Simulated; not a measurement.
# Collinear magnetic orders of GaNi3

Wanted: the moments of GaNi3 and the energy of each order that was tried.

Method: PBEsol; plane-wave spin-polarised DFT, collinear, PAW, self-consistent single point; PAW set soft_1.

### Step 1. Starting point

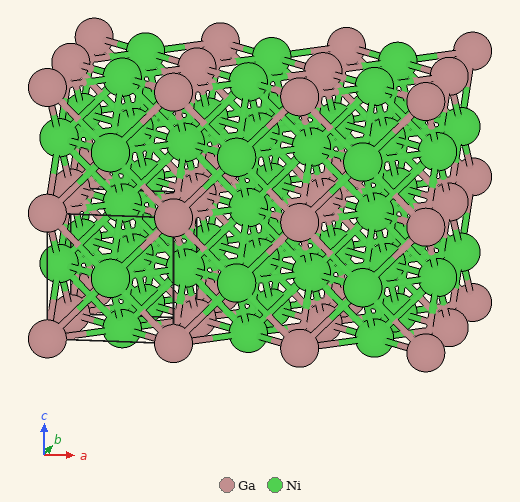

Start, viewed slightly off an axis; gallium pink, nickel green. 3×2×2 cells are drawn. Some periodic images of atoms are drawn too.

Structure file:

```cif
data_structure
_symmetry_space_group_name_H-M 'P 1'
_symmetry_Int_Tables_number 1
_cell_length_a 3.5365
_cell_length_b 3.5365
_cell_length_c 3.5365
_cell_angle_alpha 90.000
_cell_angle_beta 90.000
_cell_angle_gamma 90.000
_cell_volume 44.23
loop_
_atom_site_label
_atom_site_type_symbol
_atom_site_fract_x
_atom_site_fract_y
_atom_site_fract_z
_atom_site_occupancy
Ga1 Ga 0.00000 0.00000 0.00000 1
Ni2 Ni 0.50000 0.00000 0.50000 1
Ni3 Ni 0.00000 0.50000 0.50000 1
Ni4 Ni 0.50000 0.50000 0.00000 1
```

### Step 2. Start 1: ferro +++

A self-consistent run from these starting moments shows which magnetic state they lead to.

All moments start parallel, the simplest order.

Input file input.yaml:

```yaml
crystal:
  lattice:
    - [3.5365384233, 0.0, 0.0]
    - [0.0, 3.5365384233, 0.0]
    - [0.0, 0.0, 3.5365384233]
  atoms:
    - { symbol: Ga, position: [0.0, 0.0, 0.0] }
    - { symbol: Ni, position: [0.5, 0.0, 0.5], spin: 1.0 }
    - { symbol: Ni, position: [0.0, 0.5, 0.5], spin: 1.0 }
    - { symbol: Ni, position: [0.5, 0.5, 0.0], spin: 1.0 }
magnetization:
  spin_polarized: true
kpoints:
  mp_grid: { grid: [12, 12, 12] }
hamiltonian:
  xc: pbesol
  pseudopotentials: { kind: paw, paw: { folder: soft_1 }, xc_functional: pbe }
scf:
  occupations: { method: fermi_dirac, width: 0.1 }
  lower_state_search: "off"
checkpoint:
  write: ground.run
  compress: false
  write_wavefunctions: false
  write_every: 100000
```

Launch:

```
dft run input.yaml --threads 4 --pin off --max-ram 8192MiB --backend cpu --events-out ev --progress --plain --runs-dir out
```

Numbers of over 12 decimals in the logs are rounded to 6 here.

Log:

```text
Engine: dft, x86_64-unknown-linux-gnu
Pseudopotentials: kind: paw
Pseudopotential: Ga, paw, valence charge 13, recommended cutoff 420 eV (normal), soft_1/Ga.paw
Pseudopotential: Ni, paw, valence charge 18, recommended cutoff 420 eV (normal), soft_1/Ni.paw
Functional definition: PBEsol
  exchange = pbesol_x
  correlation = pbesol_c
Crystal: 4 atoms, lattice volume = 44.232 Å³
Basis set: ecut = 420 eV, 847 PW (Γ)
Bands: 42, of which v1, the nominal top of the filled ones, is band 34 counted from 1 (33 counted from 0)
Symmetry: 48 space group operations
Space group: Pm-3m (ITA 221), of the structure as read, at distance tolerance 3.5e-5 Å
Magnetic group: BNS 221.92 (UNI 1594), of the structure as read, at distance tolerance 3.5e-5 Å
k-points: 84 of 1728
Non-local potential: Ga, projectors of the file, l = 0: 2, l = 1: 2, l = 2: 3, l = 3: 1
Non-local potential: Ni, projectors of the file, l = 0: 3, l = 1: 2, l = 2: 3, l = 3: 1
PAW form: soft (Blöchl's): semilocal exchange-correlation on the pseudo side does not see the compensation charge
PAW frozen core: Ga, regenerated for the run's functional, and the local potential with it (the file was generated under x = pbe(κ = 0.804, μ = 0.219515), c = pbe(β = 0.066725))
PAW frozen core: Ni, regenerated for the run's functional, and the local potential with it (the file was generated under x = pbe(κ = 0.804, μ = 0.219515), c = pbe(β = 0.066725))
PAW one-centre angular grid: Ga, 590 points (default); XC on 64 Gauss nodes
PAW one-centre angular grid: Ni, 590 points (default); XC on 64 Gauss nodes
Initial density: superposition of atomic densities (chi_scale 0.1, normalization cell)
Starting moments: Σ|m| = 3 μB on 3 of 4 sites
Initial wavefunctions: pseudopotential atomic-orbital guess
Functional: x = pbesol(κ = 0.804, μ = 0.123457), c = pbesol(β = 0.046)
SCF iter   1: F=—  HF=-21159.883722 eV  |F-HF|=—  |Δ(HF+E_count)|=         —  Δρ=9.85e-2 (↑4.49e-2 ↓9.85e-2)  dr2=2.58e0  dr2_m=1.89e0  M=0.999 μB ∫|m|=1.228 μB  β_m=0.30  ethr=3.10e-3  ⟨swp⟩=5.4  Hψ=24430  notcnv=0  defer=77
preconditioner: auto → Kerker (q_TF=auto, 2.924 Å⁻¹)  [metal: Δε(μ)=0.015 eV  Ē_g=11.833 eV  σ=0.100 eV  W_gap=0.04  n_scr=18 (ndim 8)  ℏωp=36.6 eV  f_vac=0.000  D(μ)=3.31/eV (n_scr^D=32)]
spin=Collinear: Kerker preconditioning applied to the charge; magnetization (m = ρ↑ − ρ↓) channel mixes plain (no charge-response kernel on spin).
SCF iter   2: F=—  HF=-21159.599886 eV  |F-HF|=—  |Δ(HF+E_count)|=   2.84e-1  Δρ=5.32e-2 (↑5.32e-2 ↓4.79e-2)  dr2=6.57e-1  dr2_m=9.17e-1  M=1.015 μB ∫|m|=1.244 μB  β_m=0.30  ethr=3.10e-3  ⟨swp⟩=2.8  Hψ=12078  notcnv=0  defer=320
SCF iter   3: F=—  HF=-21159.530823 eV  |F-HF|=—  |Δ(HF+E_count)|=   6.91e-2  Δρ=4.08e-2 (↑3.70e-2 ↓4.08e-2)  dr2=4.14e-1  dr2_m=5.53e-1  M=0.947 μB ∫|m|=1.169 μB  β_m=0.30  ethr=9.81e-4  ⟨swp⟩=2.0  Hψ=7813  notcnv=0  defer=318
SCF iter   4: F=—  HF=-21159.432648 eV  |F-HF|=—  |Δ(HF+E_count)|=   9.82e-2  Δρ=2.98e-2 (↑2.98e-2 ↓2.35e-2)  dr2=1.55e-2  dr2_m=2.85e-1  M=0.943 μB ∫|m|=1.156 μB  β_m=0.30  ethr=6.17e-4  ⟨swp⟩=2.7  Hψ=11777  notcnv=0  defer=318
SCF iter   5: F=—  HF=-21159.446459 eV  |F-HF|=—  |Δ(HF+E_count)|=   1.38e-2  Δρ=2.31e-2 (↑2.31e-2 ↓1.96e-2)  dr2=5.83e-3  dr2_m=1.83e-1  M=0.893 μB ∫|m|=1.099 μB  β_m=0.30  ethr=2.31e-5  ⟨swp⟩=2.1  Hψ=10901  notcnv=0  defer=298
SCF iter   6: F=—  HF=-21159.456496 eV  |F-HF|=—  |Δ(HF+E_count)|=   1.00e-2  Δρ=1.83e-2 (↑1.83e-2 ↓1.60e-2)  dr2=2.94e-3  dr2_m=1.19e-1  M=0.852 μB ∫|m|=1.052 μB  β_m=0.30  ethr=8.69e-6  ⟨swp⟩=2.0  Hψ=12532  notcnv=0  defer=298
SCF iter   7: F=—  HF=-21159.463038 eV  |F-HF|=—  |Δ(HF+E_count)|=   6.54e-3  Δρ=1.46e-2 (↑1.39e-2 ↓1.46e-2)  dr2=1.63e-4  dr2_m=8.24e-2  M=0.811 μB ∫|m|=1.004 μB  β_m=0.30  ethr=4.39e-6  ⟨swp⟩=2.0  Hψ=8928  notcnv=0  defer=298
SCF iter   8: F=—  HF=-21159.467993 eV  |F-HF|=—  |Δ(HF+E_count)|=   4.95e-3  Δρ=1.23e-2 (↑1.15e-2 ↓1.23e-2)  dr2=1.37e-4  dr2_m=5.74e-2  M=0.777 μB ∫|m|=0.963 μB  β_m=0.30  ethr=2.44e-7  ⟨swp⟩=2.0  Hψ=12489  notcnv=0  defer=298
SCF iter   9: F=—  HF=-21159.471470 eV  |F-HF|=—  |Δ(HF+E_count)|=   3.48e-3  Δρ=1.04e-2 (↑9.70e-3 ↓1.04e-2)  dr2=1.64e-4  dr2_m=4.10e-2  M=0.747 μB ∫|m|=0.926 μB  β_m=0.30  ethr=2.05e-7  ⟨swp⟩=2.0  Hψ=12474  notcnv=0  defer=298
Mixer restart at iter 9: flushing history
spin-set hold released at iteration 9 (site moments contracting): the magnetisation degrees of freedom join the quasi-Newton model from the next iteration; the mixer history was flushed
[...]
SCF iter  22: F=-21159.483268 eV  HF=-21159.483268 eV  |F-HF|=2.23e-8  |Δ(HF+E_count)|=   3.03e-6  Δρ=1.54e-5 (↑1.54e-5 ↓8.24e-6)  dr2=3.00e-8  dr2_m=5.35e-8  M=0.042 μB ∫|m|=0.049 μB  β_m=0.85  ethr=3.63e-11  ⟨swp⟩=4.4  Hψ=25252  notcnv=0
iter 23 did not close the SCF: its close was put off for a magnetic moment that had not settled (scf_convergence_deferred on its scf_iter line)
SCF iter  23: F=-21159.483268 eV  HF=-21159.483268 eV  |F-HF|=1.34e-8  |Δ(HF+E_count)|=   8.44e-7  Δρ=7.76e-6 (↑2.33e-6 ↓7.76e-6)  dr2=1.99e-8  dr2_m=3.75e-9  M=0.015 μB ∫|m|=0.018 μB  β_m=0.93  ethr=3.63e-11  ⟨swp⟩=1.3  Hψ=27220  notcnv=0
iter 24 did not close the SCF: its close was put off for a magnetic moment that had not settled (scf_convergence_deferred on its scf_iter line)
SCF iter  24: F=-21159.483269 eV  HF=-21159.483269 eV  |F-HF|=4.75e-9  |Δ(HF+E_count)|=   7.72e-8  Δρ=2.78e-6 (↑2.78e-6 ↓1.30e-6)  dr2=1.55e-9  dr2_m=1.26e-9  M=0.009 μB ∫|m|=0.011 μB  β_m=0.75  ethr=2.97e-11  ⟨swp⟩=2.0  Hψ=23897  notcnv=0
iter 25 did not close the SCF: its close was put off for a magnetic moment that had not settled (scf_convergence_deferred on its scf_iter line)
SCF iter  25: F=-21159.483269 eV  HF=-21159.483269 eV  |F-HF|=2.13e-9  |Δ(HF+E_count)|=   3.21e-8  Δρ=1.52e-6 (↑1.52e-6 ↓7.60e-7)  dr2=9.82e-10  dr2_m=2.27e-10  M=0.004 μB ∫|m|=0.005 μB  β_m=0.62  ethr=2.32e-12  ⟨swp⟩=1.2  Hψ=26523  notcnv=0
iter 26 did not close the SCF: its close was put off for a magnetic moment that had not settled (scf_convergence_deferred on its scf_iter line)
SCF iter  26: F=-21159.483269 eV  HF=-21159.483269 eV  |F-HF|=5.46e-11  |Δ(HF+E_count)|=   2.82e-9  Δρ=8.18e-7 (↑4.89e-7 ↓8.18e-7)  dr2=1.37e-10  dr2_m=1.53e-10  M=0.004 μB ∫|m|=0.004 μB  β_m=0.73  ethr=1.47e-12  ⟨swp⟩=1.9  Hψ=23244  notcnv=0
SCF iter  27: F=-21159.483269 eV  HF=-21159.483269 eV  |F-HF|=2.04e-10  |Δ(HF+E_count)|=   6.18e-9  Δρ=7.15e-7 (↑7.15e-7 ↓3.11e-7)  dr2=2.62e-10  dr2_m=1.87e-11  M=0.001 μB ∫|m|=0.002 μB  ethr=1.00e-12  ⟨swp⟩=1.4  Hψ=26385  notcnv=0
SCF 1 converged in 27 iterations: F = -21159.483269 eV  dr2 = 2.62e-10
  greatest PAW one-centre occupation: 1.001 electrons in one spin orbital (limit 2), on the Ni atom at site 2 (counted from 0), in its partial waves of l = 1
SCF converged after 27 iterations
Magnetization: 0.0013 μB (33.5007 up, 33.4993 down)
Absolute magnetization: 0.0016 μB (∫|ρ↑−ρ↓|, with the PAW one-centre terms)
Spin contamination: 0.0000 ħ² per cell (⟨S²⟩ above its minimum at these occupations)
Per-site moments (μB) at R_I (Å): [(-2.2044899142817863e-5, 1.031543), (0.000473778, 1.031543), (0.000473778, 1.031543), (0.000473778, 1.031543)]
Free energy (F): -21159.483269 eV
Harris-Foulkes:  -21159.483269 eV  (|F-HF|=2.04e-10)
Internal energy: -21159.332767 eV  (E = F + TS)
E sigma→0 (E₀):  -21159.408018 eV
Entropy (-TS):   -0.150502 eV (-37.625 meV/atom)
Fermi energy:    17.400956 eV
--- Per-component energies (eV) ---
  E_band       = -812.015502
  E_kinetic    = 1139.087530
  E_local      = -9342.102442  (includes V_loc(G=0)·N_el)
  E_nonlocal   = -436.951301
  E_hartree    = 5262.787527
  E_xc         = -402.152512
  E_vxc        = -495.930344  (∫ρ·V_xc dr)
  E_paw        = -6820.262145  (= ΣΔE_a)
  E_vpaw       = -2201.698544  (= ΣTr[D̂ρ^β])
  E_aug_tail   = 0.002371  (compensation charges beyond the density's cutoff)
  E_ewald      = -10561.196642
  E_core_change = 1.454847  (= ΣΔE_core)
  E_smearing   = -0.150502  (= −TS)
  E_closure    = 0.000000  (closes the sum)
  Σ components = -21159.483269   (vs F -21159.483269, Δ=0.00e0)
```

Run time: 8.5 s. Hardware: 4 threads of Intel Xeon Platinum 8488C (Sapphire Rapids), shared host; peak memory 0.56 GiB.

Site moment by atom:

```csv
atom,site moment (μB)
Ga1,0.0000
Ni2,0.0005
Ni3,0.0005
Ni4,0.0005
```

The run ends non-magnetic by the rule used here (no moment over 0.15 μB; the largest is 0.000).

### Step 3. Order 2, typed as ferri ++−

Now an order with opposed moments, at the same cutoff and smearing.

Edit input.yaml of step 2 so:

```diff
@@ -9,3 +9,3 @@
     - { symbol: Ni, position: [0.0, 0.5, 0.5], spin: 1.0 }
-    - { symbol: Ni, position: [0.5, 0.5, 0.0], spin: 1.0 }
+    - { symbol: Ni, position: [0.5, 0.5, 0.0], spin: -1.0 }
 magnetization:
```

Log:

```text
[...]
Crystal: 4 atoms, lattice volume = 44.232 Å³
Basis set: ecut = 420 eV, 847 PW (Γ)
Bands: 42, of which v1, the nominal top of the filled ones, is band 34 counted from 1 (33 counted from 0)
Symmetry: 16 space group operations
[...]
k-points: 196 of 1728
[...]
Starting moments: Σ|m| = 3 μB on 3 of 4 sites
[...]
SCF iter   1: F=—  HF=-21159.842453 eV  |F-HF|=—  |Δ(HF+E_count)|=         —  Δρ=8.38e-2 (↑7.57e-2 ↓8.38e-2)  dr2=2.76e0  dr2_m=2.06e0  M=0.467 μB ∫|m|=1.111 μB  β_m=0.30  ethr=3.10e-3  ⟨swp⟩=5.4  Hψ=56180  notcnv=0  defer=246
[...]
SCF iter  29: F=-21159.483269 eV  HF=-21159.483269 eV  |F-HF|=9.46e-11  |Δ(HF+E_count)|=   4.89e-9  Δρ=5.29e-7 (↑5.29e-7 ↓3.00e-7)  dr2=1.52e-10  dr2_m=3.57e-11  M=-0.001 μB ∫|m|=0.002 μB  ethr=2.30e-11  ⟨swp⟩=2.0  Hψ=55945  notcnv=0
SCF 1 converged in 29 iterations: F = -21159.483269 eV  dr2 = 1.52e-10
[...]
SCF converged after 29 iterations
Magnetization: -0.0013 μB (33.4993 up, 33.5007 down)
Absolute magnetization: 0.0015 μB (∫|ρ↑−ρ↓|, with the PAW one-centre terms)
[...]
Per-site moments (μB) at R_I (Å): [(2.175136573737876e-5, 1.031543), (-0.000469722, 1.031543), (-0.000469722, 1.031543), (-0.000472577, 1.031543)]
Free energy (F): -21159.483269 eV
[...]
Internal energy: -21159.332767 eV  (E = F + TS)
E sigma→0 (E₀):  -21159.408018 eV
Entropy (-TS):   -0.150502 eV (-37.625 meV/atom)
Fermi energy:    17.400950 eV
[...]
```

Run time: 25 s. Hardware: 4 threads; peak memory 0.8 GiB; 98 s of CPU time.

Site moment by atom:

```csv
atom,site moment (μB)
Ga1,0.0000
Ni2,-0.0005
Ni3,-0.0005
Ni4,-0.0005
```

The run ends non-magnetic by the rule used here (no moment over 0.15 μB; the largest is 0.000).

### Step 4. Summary of results

| Item | Value |
| --- | --- |
| lowest state found | non-magnetic |
| starts that kept a moment | 0 of 2 |

**Reading.** None of the 2 starts keeps a moment, so these runs find no magnetism at this level; orders in larger cells may still exist. The runs' energies spread over under 0.001 meV an atom.

**Limits.** Only free energies at a smearing of 0.1 eV are compared; with states at the Fermi level the differences shift at zero width. Only 1 distinct collinear end states were compared; further patterns, canted and longer-period orders are not in the ranking. The cell is a computed entry of a database, at its computed volume; whether it is the phase that this substance takes at low temperature was not checked, so the results belong to this structure alone. The program's own search for lower states was off in the run that this rests on.

[Logs and program files are shortened in this print: banners, set-up blocks, solver, clock and traceback lines can be left out without a mark of their own.]

[Logs are printed without paths, hosts, clocks, repeated set-up lines and the standing remarks that a program may print on its own settings, such as how far it seeks lower states.]

[Hosts, paths, dates, database ids (printed as entryN), source tags and the programs' standing remarks are cut or masked in the printed files.]

[Where a cell is said to come from a database of computed structures, the database is the Materials Project.]
